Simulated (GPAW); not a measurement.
# Where the states of a Ta(100) film live

A film of Ta (space group Im3̄m) with (100) faces, 8 atomic planes thick (a = 3.303 Å in the plane). Left: states weighed by their share in the top layers of the slab and the vacuum above. Right: by their share in a slice in the middle. Computed with PBEsol in GPAW (a plane-wave cutoff of 420 eV and 12 × 12 × 1 k-points). Zero is the Fermi level.

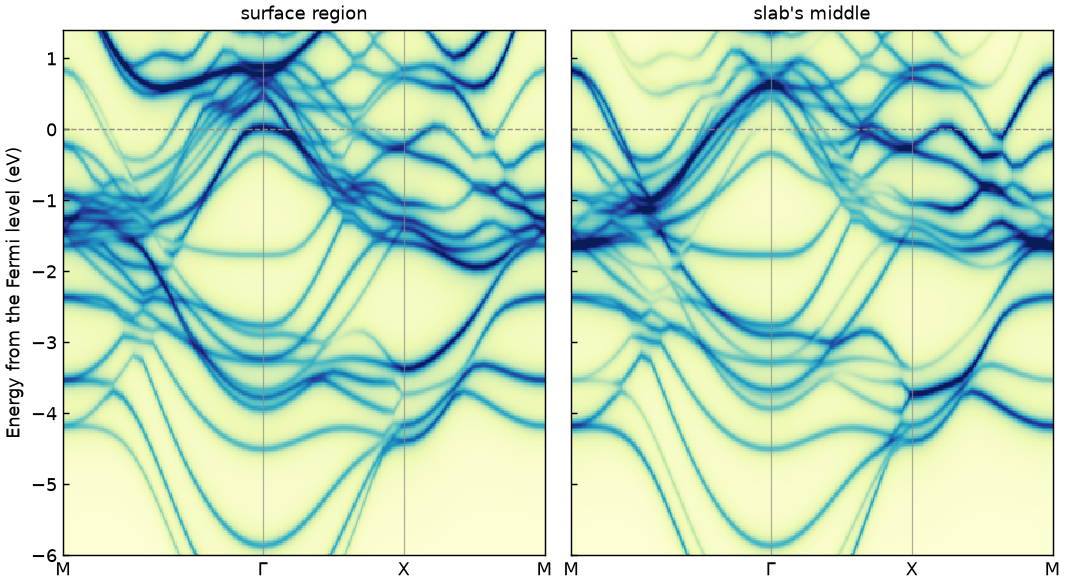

Some levels have almost nothing in the middle of the slab. At the labelled points these stand out:

| point | energy (eV) | weight in the two outer regions (%) | weight in the middle region (%) |
| --- | --- | --- | --- |
| Γ | 0.02 | 97 | 1 |
| Γ | −3.24 | 91 | 4 |
| X | −3.38 | 88 | 8 |

A surface state looks like this in a slab calculation. With only 8 planes, though, a film level with a node in the middle can look much the same. For comparison, half of all levels shown have more than 52 % of their weight in the outer regions and more than 32 % in the middle one. In a film of 8 planes other surface states can reach the middle too and so miss this list.

For this picture levels are drawn 100 meV wide (full width at half height), and joined by number between the computed points, so a crossing can look like a narrow gap; dark means much weight. Each panel has its own colour scale. Spin–orbit coupling is left out; with Ta it would split and shift some states.

Measured cost: 2.2 min on 8 MPI ranks of Arm Neoverse V1, shared host (GPAW, SCF and bands, PBEsol, Ta, 8 atoms, k-mesh 12×12×1, cutoff 420 eV).
